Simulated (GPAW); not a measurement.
# Magnetic state of BaCo2As2 from several starts

Wanted: the moments of BaCo2As2 and the energy of each order that was tried.

Method: PBE; plane waves with GPAW's PAW setups, scalar-relativistic, in GPAW 26.7.0.

## 1. Starting point

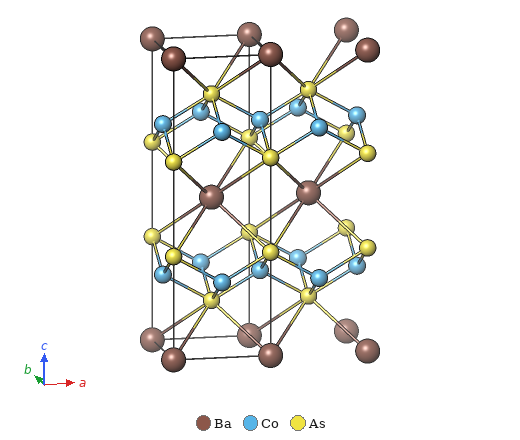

The starting structure, seen slightly off an axis (barium brown, cobalt blue, arsenic yellow). 2×1×1 cells are drawn. This picture shows the conventional cell, with its axes. Some periodic images of atoms are drawn too.

The cell comes from a database of computed structures and need not be the stable phase.

## 2. Order 1, typed as ferro ++

The parallel start comes first: it fits the smallest cell, keeps the most symmetry and shows whether parallel moments form.

The input, order1.py:

```python
import json
import numpy as np
from ase import Atoms
from ase.parallel import paropen, parprint
from gpaw import GPAW

atoms = Atoms(['Ba', 'Co', 'Co', 'As', 'As'],
    cell=[[-2.00096784, 2.00096784, 6.19560563],
         [2.00096784, -2.00096784, 6.19560563],
         [2.00096784, 2.00096784, -6.19560563]],
    scaled_positions=[[0.0, 0.0, 0.0],
         [0.75, 0.25, 0.5],
         [0.25, 0.75, 0.5],
         [0.65708188, 0.65708188, 0.0],
         [0.34291812, 0.34291812, 0.0]],
    pbc=True,
    magmoms=[0.0, 2.0, 2.0, 0.0, 0.0])
atoms.calc = GPAW(mode={'name': 'pw', 'ecut': 550},
    xc='PBE',
    kpts={'size': (16, 16, 16), 'gamma': True},
    occupations={'name': 'fermi-dirac', 'width': 0.05},
    convergence={'density': 1e-05, 'energy': 1e-05},
    maxiter=200,
    symmetry={'tolerance': 1e-4},
    txt='order1.txt')
e = atoms.get_potential_energy(force_consistent=True)
res = {'free_energy': e, 'energy_sigma0': atoms.get_potential_energy(), 'fermi_energy': atoms.calc.get_fermi_level()}
res['moments'] = atoms.get_magnetic_moments().tolist()
res['total'] = atoms.get_magnetic_moment()
parprint('site moments (muB):', np.round(res['moments'], 3))
parprint(f"total moment: {res['total']:.3f} muB")
parprint(f'free energy: {e:.6f} eV')
atoms.calc.write('order1.gpw')
with paropen('results.json', 'w') as f:
    json.dump(res, f)
```

Run with:

```bash
> OMP_NUM_THREADS=1 mpirun -n 4 gpaw python order1.py > order1.log
```

Log:

```text
UserWarning: The angles between your unit-cell vectors are 145.8, 145.8 and 49.1 degrees.  Results may be wrong!  Please Niggli-reduce your unit-cell so that the angles are closer to 90 degrees:

  from ase.build import niggli_reduce
  niggli_reduce(atoms)

UserWarning: The angles between your unit-cell vectors are 145.8, 145.8 and 49.1 degrees.  Results may be wrong!  Please Niggli-reduce your unit-cell so that the angles are closer to 90 degrees:

  from ase.build import niggli_reduce
  niggli_reduce(atoms)

UserWarning: The angles between your unit-cell vectors are 145.8, 145.8 and 49.1 degrees.  Results may be wrong!  Please Niggli-reduce your unit-cell so that the angles are closer to 90 degrees:

  from ase.build import niggli_reduce
  niggli_reduce(atoms)

UserWarning: The angles between your unit-cell vectors are 145.8, 145.8 and 49.1 degrees.  Results may be wrong!  Please Niggli-reduce your unit-cell so that the angles are closer to 90 degrees:

  from ase.build import niggli_reduce
  niggli_reduce(atoms)

site moments (muB): [ 0.005  0.537  0.537 -0.    -0.   ]
total moment: 1.110 muB
free energy: -30.690051 eV

--- order1.txt ---
Input parameters:
  mode=PW(ecut=550),
  convergence={'density': 1e-05, 'energy': 1e-05},
  kpts=MonkhorstPack(size=(16, 16, 16), gamma=True),
  maxiter=200,
  occupations=Occupations(name='fermi-dirac', width=0.05),
  symmetry=Symmetry(tolerance=0.0001),
  xc=XC(name='PBE')

Diagonalizing LCAO Hamiltonian
Converting LCAO to pw mode

       As

       AsCo
            Co

       Ba

Atoms  # Å, Bohr magnetons
|   | symbol |         x |        y |        z |    initial magnetic moments |
|---|--------|-----------|----------|----------|-----------------------------|
| 0 |     Ba |  0.000000 | 0.000000 | 0.000000 | ( 0.0000,  0.0000,  0.0000) |
| 1 |     Co | -0.000000 | 2.000968 | 3.097803 | ( 0.0000,  0.0000,  2.0000) |
| 2 |     Co |  2.000968 | 0.000000 | 3.097803 | ( 0.0000,  0.0000,  2.0000) |
| 3 |     As | -0.000000 | 0.000000 | 8.142040 | ( 0.0000,  0.0000,  0.0000) |
| 4 |     As | -0.000000 | 0.000000 | 4.249171 | ( 0.0000,  0.0000,  0.0000) |

Unit cell  # Å
| periodic |         x |         y |         z |  lengths |     angles |
|----------|-----------|-----------|-----------|----------|------------|
|      yes | -2.000968 |  2.000968 |  6.195606 | 6.811261 | 145.831990 |
|      yes |  2.000968 | -2.000968 |  6.195606 | 6.811261 | 145.831990 |
|      yes |  2.000968 |  2.000968 | -6.195606 | 6.811261 |  49.096381 |

Number of symmetries: 16

BZ-sampling:
  Number of BZ points: 4096
  Number of IBZ points: 349

  Monkhorst-Pack size: [16, 16, 16]
  Monkhorst-Pack shift: [0.03125, 0.03125, 0.03125]

K-points  # in reciprocal-cell coordinates
|     |                                coordinates |     weight |
|-----|--------------------------------------------|------------|
|   0 | (  0.00000000,   0.00000000,   0.00000000) | 0.00024414 |
|   1 | (  0.06250000,  -0.06250000,   0.00000000) | 0.00097656 |
|   2 | (  0.06250000,  -0.06250000,   0.06250000) | 0.00097656 |
|   3 | (  0.06250000,   0.00000000,   0.00000000) | 0.00195312 |
|   4 | (  0.06250000,   0.06250000,  -0.06250000) | 0.00048828 |
|   5 | (  0.12500000,  -0.12500000,   0.00000000) | 0.00097656 |
|   6 | (  0.12500000,  -0.12500000,   0.06250000) | 0.00195312 |
|   7 | (  0.12500000,  -0.12500000,   0.12500000) | 0.00097656 |
|   8 | (  0.12500000,  -0.06250000,   0.00000000) | 0.00390625 |
|   9 | (  0.12500000,  -0.06250000,   0.06250000) | 0.00195312 |
| ... |                                            |            |
| 348 | (  0.50000000,   0.50000000,   0.50000000) | 0.00024414 |

Plane wave coefficients: 2930
Cutoff: 550.0 eV

Spin-components: 2 (collinear spins)
Bands:           30
Projectors:      28
Spin-degeneracy: 1
Datatype:        complex128

Parallelization:
  kpt:    4
  domain: 1
  band:   1

Density:
  Valence electrons: 38.0
  Components: 2
  Grid points: [40 40 40]
  Charge: 0.0  # |e|

Potential:
  Grid points: [40 40 40]

species:
  Ba:
    name:    Barium
    Z:       56.0
    valence: 10
    core:    46
    charge:  0.0  # [|e|]
    compensation charges:
      type: gauss
      rc: 0.37  # [Å]
      lmax: 2
    cutoffs:
      filter: 2.06  # [Å]
      core: 2.33  # [Å]
    projectors
    | kind |    occ | energy [eV] | rcut [Å] |
    |------|--------|-------------|----------|
    |   5s |  2.000 |     -33.644 |    1.164 |
    |   6s |  2.000 |      -3.229 |    1.164 |
    |   5p |  6.000 |     -18.744 |    1.164 |
    |    p |        |       0.000 |    1.164 |
    |    d |        |       0.000 |    1.164 |
    |    d |        |      27.211 |    1.164 |

    Using partial waves for Ba as LCAO basis

  Co:
    name:    Cobalt
    Z:       27.0
    valence: 9
    core:    18
    charge:  0.0  # [|e|]
    compensation charges:
      type: gauss
      rc: 0.32  # [Å]
      lmax: 2
    cutoffs:
      filter: 1.87  # [Å]
      core: 2.55  # [Å]
    projectors
    | kind |    occ | energy [eV] | rcut [Å] |
    |------|--------|-------------|----------|
    |   4s |  2.000 |      -5.469 |    1.005 |
    |   4p |  0.000 |      -1.277 |    1.058 |
    |   3d |  7.000 |      -8.205 |    1.005 |
    |    s |        |      21.742 |    1.005 |
    |    p |        |      25.934 |    1.058 |
    |    d |        |      19.007 |    1.005 |

    Using partial waves for Co as LCAO basis

  As:
    name:    Arsenic
    Z:       33.0
    valence: 5
    core:    28
    charge:  0.0  # [|e|]
    compensation charges:
      type: gauss
      rc: 0.33  # [Å]
      lmax: 2
    cutoffs:
      filter: 1.87  # [Å]
      core: 2.96  # [Å]
    projectors
    | kind |    occ | energy [eV] | rcut [Å] |
    |------|--------|-------------|----------|
    |   4s |  2.000 |     -14.487 |    1.058 |
    |   4p |  3.000 |      -5.196 |    1.058 |
    |    s |        |      12.725 |    1.058 |
    |    p |        |      22.016 |    1.058 |
    |    d |        |       0.000 |    1.058 |

    Using partial waves for As as LCAO basis

Reference energy: -420089.209523  # eV

eigensolver:
  PPCG
  Converge bands: occupied
  niter=2

density mixing:
  MSR1-Mixer
  Pratt-step length: 0.05
  Maximum mixing coefficient: 0.75
  Old densities: 10
  SVD Regularization: 0.005
  Good broyden scale: 1.0
  Trust region scale: 1.0
  Backstep threshold: 4.0
  History deletion threshold: 6.0
  Fourier metric: weight=20.0, sigma=0.015

occupation numbers:
  Fermi-Dirac:
    width: 0.0500  # eV

poisson solver:
  ecut: 4400.0  # eV

xc functional:
  name: PBE with 2 nearest neighbor stencil

convergence criteria:
- Maximum integral of absolute [dens]ity change: 1e-05 electrons / valence electron
- Maximum [total energy] change in last 3 cyles: 1e-05 eV / valence electron
- Maximum integral of absolute [eigenst]ate change: 4e-08 eV^2 / valence electron
maximum number of iterations: 200

SCF iterations
|iter     |      energy | eigst |  dens |  magmom |
|---------|-------------|-------|-------|---------|
|iter:   1|       0s |  -31.666427 | +0.37 |       |  +4.0152|
|iter:   2|      26s |  -30.708940 | -1.34 | -0.80 |  +3.8943|
|iter:   3|      52s |  -30.335057 | -1.69 | -0.94 |  +3.4701|
|iter:   4|      78s |  -30.517417 | -2.20 | -1.15 |  +2.6697|
|iter:   5|     103s |  -30.634371 | -2.12 | -1.34 |  +1.8296|
|iter:   6|     129s |  -30.674336 | -2.51 | -1.72 |  +1.1111|
|iter:   7|     154s |  -30.676147 | -3.57 | -1.94 |  +1.1711|
|iter:   8|     180s |  -30.676566 | -3.56 | -2.17 |  +1.0749|
|iter:   9|     205s |  -30.676719 | -4.70 | -2.67 |  +1.0979|
|iter:  10|     231s |  -30.676746c| -6.01 | -3.25 |  +1.1101|
|iter:  11|     256s |  -30.676741c| -6.63 | -3.80 |  +1.1100|
|iter:  12|     282s |  -30.676737c| -7.29 | -4.22 |  +1.1102|
|iter:  13|     294s |  -30.676736c| -7.77c| -4.76 |  +1.1101|
|iter:  14|     306s |  -30.676736c| -8.34c| -5.37c|  +1.1101|

Converged in 14 steps
Energy contributions relative to reference atoms: (reference = -420089.209523)

Energy contributions:
  Kinetic:          56.441653
  Coulomb:         -46.771553
  Zero:             -0.089629
  External:          0.000000
  Xc:              -40.243892
  Entropy:          -0.026629
  Spinorbit:         0.000000
  ----------------------------
  Free energy:     -30.690051
  Extrapolated:    -30.676736

dipole moment: (-25.320244, -25.320244, 3.467772)  # |e|*Ang

Total magnetic moment: (0.000000, 0.000000, 1.110067)

Local magnetic moments
|        x |        y |         z |
|----------|----------|-----------|
| 0.000000 | 0.000000 |  0.005431 |  # Ba   0
| 0.000000 | 0.000000 |  0.536579 |  # Co   1
| 0.000000 | 0.000000 |  0.536579 |  # Co   2
| 0.000000 | 0.000000 | -0.000141 |  # As   3
| 0.000000 | 0.000000 | -0.000141 |  # As   4

Fermi level: 8.914
Eigenvalues  # (at kpt = [0.000, 0.000, 0.000])
| band index |      eig [eV] | occ [0-1] |      eig [eV] | occ [0-1] |
|------------|---------------|-----------|---------------|-----------|
|          0 |       -19.241 |     1.000 |       -19.234 |     1.000 |
|        ... |               |           |               |           |
|         11 |         5.645 |     1.000 |         5.714 |     1.000 |
|         12 |         5.728 |     1.000 |         6.539 |     1.000 |
|         13 |         7.424 |     1.000 |         7.912 |     1.000 |
|         14 |         7.564 |     1.000 |         7.964 |     1.000 |
|         15 |         7.761 |     1.000 |         8.087 |     1.000 |
|         16 |         8.036 |     1.000 |         8.394 |     1.000 |
|         17 |         8.054 |     1.000 |         8.394 |     1.000 |
|         18 |         8.054 |     1.000 |         9.093 |     0.027 |
|         19 |         9.146 |     0.009 |         9.205 |     0.003 |
|         20 |        11.109 |     0.000 |        11.318 |     0.000 |
|         21 |        11.109 |     0.000 |        11.318 |     0.000 |
|         22 |        11.744 |     0.000 |        11.866 |     0.000 |
|         23 |        11.841 |     0.000 |        11.873 |     0.000 |
|         24 |        12.574 |     0.000 |        12.756 |     0.000 |
|         25 |        12.680 |     0.000 |        12.770 |     0.000 |
|        ... |               |           |               |           |
|         29 |        16.600 |     0.000 |        16.648 |     0.000 |

No gap
No difference between direct/indirect transitions
```

Run time: 5.8 min. Hardware: 4 MPI ranks of Intel Xeon 6975P-C (Granite Rapids), shared host; peak memory 2.5 GiB; 23 min of CPU time.

The program warns that the cell vectors are strongly skewed. A reduced cell would be the safer input.

Spin moment in the augmentation sphere by atom:

```tsv
atom	spin moment in the augmentation sphere (μB)
Ba1	0.005
Co2	0.537
Co3	0.537
As4	0.000
As5	0.000
```

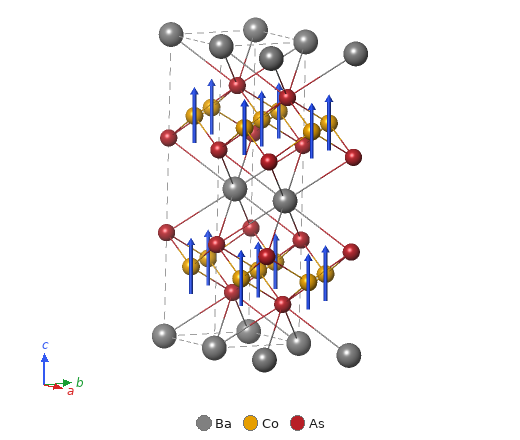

Spin moment in the augmentation sphere as arrows, the longest 0.537 μB. Up and down stand for the sign. Arrows give size and sign along the axis of quantisation, drawn up and down the page. 2×1×1 conventional cells are drawn. Some periodic images of atoms are drawn too.

This step gave:

- net moment: 1.110 μB
- final state: ferromagnetic

After 14 cycles the largest moment stands at 0.537 μB.

[end of part 1 of 2]

[Logs and program files are shortened in this print: banners, set-up blocks, solver, clock and traceback lines can be left out without a mark of their own.]

[Logs are printed without paths, hosts, clocks, repeated set-up lines and the standing remarks that a program may print on its own settings, such as how far it seeks lower states.]

[Hosts, paths, dates, database ids (printed as entryN), source tags and the programs' standing remarks are cut or masked in the printed files.]

[Where a cell is said to come from a database of computed structures, the database is the Materials Project.]
